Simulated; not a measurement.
## Single-point calculation of Lu2InNi2 (part 1 of 2)

System: Lu2InNi2 (Cmmm, 20 atoms in the cell).
Method: DFT PBE, scalar-relativistic, plane waves, PAW, no spin polarisation.

The structure derives from a Materials Project entry. It belongs to a series of runs on one base structure; here: the perfect crystal in a cell of 20 atoms. Figures and captions count atoms from 1; the log counts them from 0 in places.

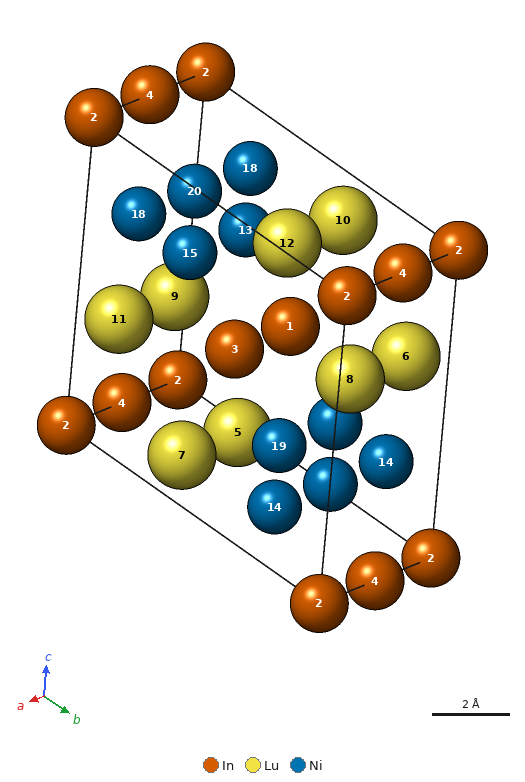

The input geometry (spheres-only view of the cell of the calculation, seen slightly off an axis; atoms are numbered from 1 in the order of the input).

Key numbers:

```json
{"quantity": "outcome", "value": "converged"}
{"quantity": "space group (tolerance 0.01 Å)", "value": "Cmmm (65)"}
{"quantity": "electrons treated", "value": "396"}
{"quantity": "free energy", "value": "−186979.1306 eV"}
{"quantity": "Fermi energy", "value": "14.956 eV"}
{"quantity": "gap on the k-point mesh", "value": "none (metallic)"}
{"quantity": "pressure", "value": "0.03 GPa"}
{"quantity": "largest force (length of the vector)", "value": "0.054 eV/Å"}
{"quantity": "hardware", "value": "8 threads of Arm Neoverse N1, 16 GiB of memory available, shared host"}
{"quantity": "wall time", "value": "23 s (CPU time 3 min)"}
{"quantity": "peak memory", "value": "3.6 GiB"}
```

The run has no spin polarisation, so a magnetic state may lie lower.

Input:
```yaml
crystal:
  lattice:
    - [-7.7444731343, 0.0, 0.0]
    - [1.9361182836, 7.0454342324, -3.5905930757]
    - [1.9361182836, -7.0454342324, -3.5905930757]
  atoms:
    - { symbol: In, position: [0.25, 0.5, 0.5] }
    - { symbol: In, position: [1.0, 1.0, 1.0] }
    - { symbol: In, position: [0.75, 0.5, 0.5] }
    - { symbol: In, position: [0.5, 1.0, 1.0] }
    - { symbol: Lu, position: [0.375, 0.3898747405, 0.1101252595] }
    - { symbol: Lu, position: [0.125, 0.8898747405, 0.6101252595] }
    - { symbol: Lu, position: [0.875, 0.3898747405, 0.1101252595] }
    - { symbol: Lu, position: [0.625, 0.8898747405, 0.6101252595] }
    - { symbol: Lu, position: [0.375, 0.1101252595, 0.3898747405] }
    - { symbol: Lu, position: [0.125, 0.6101252595, 0.8898747405] }
    - { symbol: Lu, position: [0.875, 0.1101252595, 0.3898747405] }
    - { symbol: Lu, position: [0.625, 0.6101252595, 0.8898747405] }
    - { symbol: Ni, position: [0.25, 0.3015560557, 0.6984439443] }
    - { symbol: Ni, position: [0.0, 0.8015560557, 0.1984439443] }
    - { symbol: Ni, position: [0.75, 0.3015560557, 0.6984439443] }
    - { symbol: Ni, position: [0.5, 0.8015560557, 0.1984439443] }
    - { symbol: Ni, position: [0.25, 0.6984439443, 0.3015560557] }
    - { symbol: Ni, position: [0.0, 0.1984439443, 0.8015560557] }
    - { symbol: Ni, position: [0.75, 0.6984439443, 0.3015560557] }
    - { symbol: Ni, position: [0.5, 0.1984439443, 0.8015560557] }
basis:
  ecutwfc: 420
  xc_grid: 2
kpoints:
  mp_grid: { grid: [3, 3, 3], shift: [0.0, 0.0, 0.0] }
hamiltonian:
  xc: pbe
scf:
  occupations: { method: gaussian, width: 0.05 }
output:
  forces: true
  stress: true
  eigenvalues: true
```

Launched with:
```bash
dft run input.yaml --threads 8 --pin off --max-ram 14336MiB --backend cpu --events-out ev --progress --plain --runs-dir out
```

The program's output:
```
Engine: dft, aarch64-unknown-linux-gnu
Pseudopotentials: kind: paw
Pseudopotential: In, paw, valence charge 13, recommended cutoff 420 eV (normal), In.paw
Pseudopotential: Lu, paw, valence charge 25, recommended cutoff 420 eV (normal), Lu.paw
Pseudopotential: Ni, paw, valence charge 18, recommended cutoff 420 eV (normal), Ni.paw
Functional definition: PBE
  parameter kappa = 0.804
  parameter beta = 0.06672455060314922
  exchange = pbe_x(kappa = kappa, mu = beta*pi^2/3)
  correlation = pbe_c(beta = beta)
Crystal: 20 atoms, lattice volume = 391.828 Å³
Basis set: ecut = 420 eV, 7671 PW (Γ), exchange–correlation on 108×120×120 points (8 copies of the dense FFT grid, shifted against one another)
Bands: 238, of which v1, the nominal top of the filled ones, is band 198 counted from 1 (197 counted from 0)
Symmetry: 16 space group operations
Space group: Cmmm (ITA 65), of the structure as read, at distance tolerance 7.3e-5 Å
k-points: 10 of 27
Non-local potential: In, projectors of the file, l = 0: 2, l = 1: 2, l = 2: 2, l = 3: 2
Non-local potential: Lu, projectors of the file, l = 0: 3, l = 1: 2, l = 2: 2, l = 3: 3
Non-local potential: Ni, projectors of the file, l = 0: 3, l = 1: 2, l = 2: 3, l = 3: 1
PAW form: soft (Blöchl's): semilocal exchange-correlation on the pseudo side does not see the compensation charge
PAW one-centre angular grid: In, 590 points (default); XC on 64 Gauss nodes
PAW one-centre angular grid: Lu, 590 points (default); XC on 64 Gauss nodes
PAW one-centre angular grid: Ni, 590 points (default); XC on 64 Gauss nodes
Initial density: superposition of atomic densities (neutral atoms: chi_scale 0, normalization atom), corrected by the library's trained network
Initial wavefunctions: pseudopotential atomic-orbital guess
Functional: x = pbe(κ = 0.804, μ = 0.2195149727645171), c = pbe(β = 0.06672455060314922)
SCF iter   1: F=—  HF=-186979.149801 eV  |F-HF|=—  |Δ(HF+E_count)|=         —  Δρ=5.58e-3  dr2=1.12e-1  ethr=1.77e-3  ⟨swp⟩=5.2  Hψ=10156  notcnv=0  defer=31
preconditioner: auto → Kerker (q_TF=auto, 2.733 Å⁻¹)  [metal: Δε(μ)=0.012 eV  Ē_g=11.400 eV  σ=0.050 eV  W_gap=0.14  n_scr=136 (ndim 8)  ℏωp=33.3 eV  f_vac=0.000  D(μ)=18.16/eV (n_scr^D=162)]
SCF iter   2: F=—  HF=-186979.133495 eV  |F-HF|=—  |Δ(HF+E_count)|=   1.63e-2  Δρ=2.25e-3  dr2=2.77e-2  ethr=2.82e-5  ⟨swp⟩=2.2  Hψ=4993  notcnv=0  defer=266
SCF iter   3: F=—  HF=-186979.131163 eV  |F-HF|=—  |Δ(HF+E_count)|=   2.33e-3  Δρ=5.06e-4  dr2=3.18e-3  ethr=6.99e-6  ⟨swp⟩=2.0  Hψ=2495  notcnv=0  defer=266
SCF iter   4: F=—  HF=-186979.131353 eV  |F-HF|=—  |Δ(HF+E_count)|=   1.90e-4  Δρ=3.91e-4  dr2=4.57e-4  ethr=8.02e-7  ⟨swp⟩=2.0  Hψ=3817  notcnv=0  defer=266
SCF iter   5: F=—  HF=-186979.130915 eV  |F-HF|=—  |Δ(HF+E_count)|=   4.37e-4  Δρ=1.99e-4  dr2=1.18e-4  ethr=1.15e-7  ⟨swp⟩=3.0  Hψ=5167  notcnv=0  defer=266
SCF iter   6: F=—  HF=-186979.130833 eV  |F-HF|=—  |Δ(HF+E_count)|=   8.17e-5  Δρ=1.20e-4  dr2=4.97e-5  ethr=2.98e-8  ⟨swp⟩=3.0  Hψ=4508  notcnv=0  defer=266
SCF iter   7: F=—  HF=-186979.130577 eV  |F-HF|=—  |Δ(HF+E_count)|=   2.56e-4  Δρ=4.06e-5  dr2=8.91e-6  ethr=1.25e-8  ⟨swp⟩=2.0  Hψ=4035  notcnv=0  defer=266
SCF iter   8: F=—  HF=-186979.130576 eV  |F-HF|=—  |Δ(HF+E_count)|=   1.22e-6  Δρ=1.63e-5  dr2=1.17e-6  ethr=2.25e-9  ⟨swp⟩=2.0  Hψ=3642  notcnv=0  defer=266
SCF iter   9: F=-186979.130576 eV  HF=-186979.130576 eV  |F-HF|=3.23e-8  |Δ(HF+E_count)|=   2.14e-7  Δρ=5.41e-6  dr2=9.69e-8  ethr=2.53e-11  ⟨swp⟩=12.2  Hψ=17894  notcnv=0
SCF 1 converged in 9 iterations: F = -186979.130576 eV  dr2 = 9.69e-8
  greatest PAW one-centre occupation: 1.001 electrons in one spin orbital (limit 2), on the Ni atom at site 19 (counted from 0), in its partial waves of l = 1
SCF converged after 9 iterations
Free energy (F): -186979.130576 eV
Harris-Foulkes:  -186979.130576 eV  (|F-HF|=3.23e-8)
Internal energy: -186979.108577 eV  (E = F + TS)
E sigma→0 (E₀):  -186979.119576 eV
Entropy (-TS):   -0.021999 eV (-1.100 meV/atom)
Fermi energy:    14.955818 eV
--- Per-component energies (eV) ---
  E_band       = -2291.556509
  E_kinetic    = 6606.118251
  E_local      = -95229.996694  (includes V_loc(G=0)·N_el)
  E_nonlocal   = 11169.335529
  E_hartree    = 40570.413028
  E_xc         = -3292.839804
  E_vxc        = -3348.467439  (∫ρ·V_xc dr)
  E_paw        = -88666.727779  (= ΣΔE_a)
  E_vpaw       = -2629.369935  (= ΣTr[D̂ρ^β])
  E_aug_tail   = 0.004555  (compensation charges beyond the density's cutoff)
  E_ewald      = -58135.415663
  E_smearing   = -0.021999  (= −TS)
  E_closure    = -0.000000  (closes the sum)
  Σ components = -186979.130576   (vs F -186979.130576, Δ=0.00e0)
--- Forces (eV/Å), atoms counted from 1 ---
  atom   1  In    -0.00000000    -0.00000000     0.00000000
  atom   2  In     0.00000000     0.00000000     0.00000000
  atom   3  In    -0.00000000     0.00000000     0.00000000
  atom   4  In     0.00000000     0.00000000     0.00000000
  atom   5  Lu    -0.00000000    -0.05433762     0.00000000
  atom   6  Lu    -0.00000000    -0.05433762     0.00000000
  atom   7  Lu    -0.00000000    -0.05433762     0.00000000
  atom   8  Lu    -0.00000000    -0.05433762     0.00000000
  atom   9  Lu     0.00000000     0.05433762    -0.00000000
  atom  10  Lu     0.00000000     0.05433762    -0.00000000
  atom  11  Lu     0.00000000     0.05433762    -0.00000000
  atom  12  Lu     0.00000000     0.05433762    -0.00000000
  atom  13  Ni     0.00000000    -0.01458707    -0.00000000
  atom  14  Ni     0.00000000    -0.01458707    -0.00000000
  atom  15  Ni     0.00000000    -0.01458707    -0.00000000
  atom  16  Ni     0.00000000    -0.01458707    -0.00000000
  atom  17  Ni    -0.00000000     0.01458707     0.00000000
  atom  18  Ni    -0.00000000     0.01458707     0.00000000
  atom  19  Ni    -0.00000000     0.01458707     0.00000000
  atom  20  Ni    -0.00000000     0.01458707     0.00000000
  max |Σ_I F_I| component: 3.30e-17 eV/Å
--- Stress (GPa, compression-positive) ---
       -0.509964      -0.000000      -0.008470
       -0.000000      -0.281254       0.000000
       -0.008470       0.000000       0.879384
  P = ⅓ Tr σ = 0.0294 GPa (0.294 kbar)
--- Band table (eV; the first three rows and the last of 10) ---
  k-point 0: bands = ["-87.9740", "-87.9739", "-87.9658", "-87.9658", "-87.9658", "-87.9658", "-87.9577", "-87.9577", "-48.4393", "-48.4392", "-48.4160", "-48.4160", "-48.4160", "-48.4160", "-48.3893", "-48.3878", "-48.3808", "-48.3808", "-48.3808", "-48.3808", "-48.3738", "-48.3727", "-48.3668", "-48.3667", "-48.3450", "-48.3449", "-48.3201", "-48.3199", "-48.3199", "-48.3199", "-48.3199", "-48.3199", "-40.9660", "-40.9604", "-40.9586", "-40.9585", "-40.9585", "-40.9578", "-40.9578", "-40.9553",
      "-11.7869", "-11.7608", "-11.7597", "-11.7597", "-11.7465", "-11.7465", "-11.7430", "-11.7252", "-11.6787", "-11.6787", "-11.6596", "-11.6530", "-11.6525", "-11.6525", "-11.6482", "-11.6460", "-11.6460", "-11.6427", "-11.6427", "-11.6359", "-11.6299", "-11.6109", "-11.5617", "-11.5472", "0.7418", "0.7926", "0.7926", "0.7961", "0.8281", "0.8291", "0.8417", "0.8417", "0.8429", "0.8595", "0.8709", "0.8709", "0.8718", "0.8718", "0.8763", "0.8772",
      "0.9072", "0.9131", "0.9131", "0.9454", "6.8880", "9.5728", "9.5728", "9.6208", "10.0978", "10.2114", "10.2276", "10.2281", "10.2281", "10.2295", "10.2311", "10.2311", "10.2385", "10.2385", "10.2392", "10.2398", "10.2412", "10.2424", "10.2424", "10.2429", "10.2442", "10.2450", "10.2463", "10.2486", "10.2526", "10.2533", "10.2533", "10.2539", "10.2539", "10.2548", "10.2630", "10.2630", "10.2635", "10.2647", "10.2666", "10.2676",
      "10.2676", "10.2691", "10.2691", "10.2706", "10.2706", "10.2721", "10.2746", "10.2746", "10.2762", "10.2769", "10.2788", "10.2788", "10.2812", "10.2815", "10.2816", "10.2824", "10.2824", "10.2880", "10.2882", "10.2953", "10.3001", "10.3005", "10.3005", "10.3014", "10.3875", "10.5039", "10.7028", "11.3177", "11.3177", "11.3251", "11.3323", "11.3323", "11.9757", "11.9978", "12.0135", "12.0135", "12.0244", "12.3547", "12.4159", "12.4159",
      "12.5545", "12.5602", "12.6284", "12.6535", "12.6535", "12.6712", "12.7250", "12.9353", "12.9353", "13.0773", "13.1153", "13.1223", "13.1223", "13.1522", "13.1522", "13.2412", "13.4526", "13.4526", "13.4952", "13.5814", "13.5814", "13.6081", "13.6403", "13.6491", "13.6491", "13.7445", "13.7981", "13.8092", "13.9536", "13.9572", "13.9572", "13.9987", "14.1697", "14.1697", "14.2541", "14.3373", "14.3373", "15.2998", "15.3525", "15.4303",
      "15.6487", "15.6487", "15.7776", "16.4047", "16.4047", "16.5300", "16.5374", "16.5374", "16.6964", "16.9224", "16.9255", "17.3470", "17.3470", "17.3972", "17.3972", "17.3984", "17.4012", "18.1272", "18.2777", "18.4586", "18.4586", "18.6088", "18.6615", "18.6634", "18.6634", "19.1819", "19.7095", "19.9789", "20.1174", "20.1443", "20.1775", "20.1775", "20.2685", "20.2685", "20.5077", "20.5077", "20.6326", "20.6995"]
```
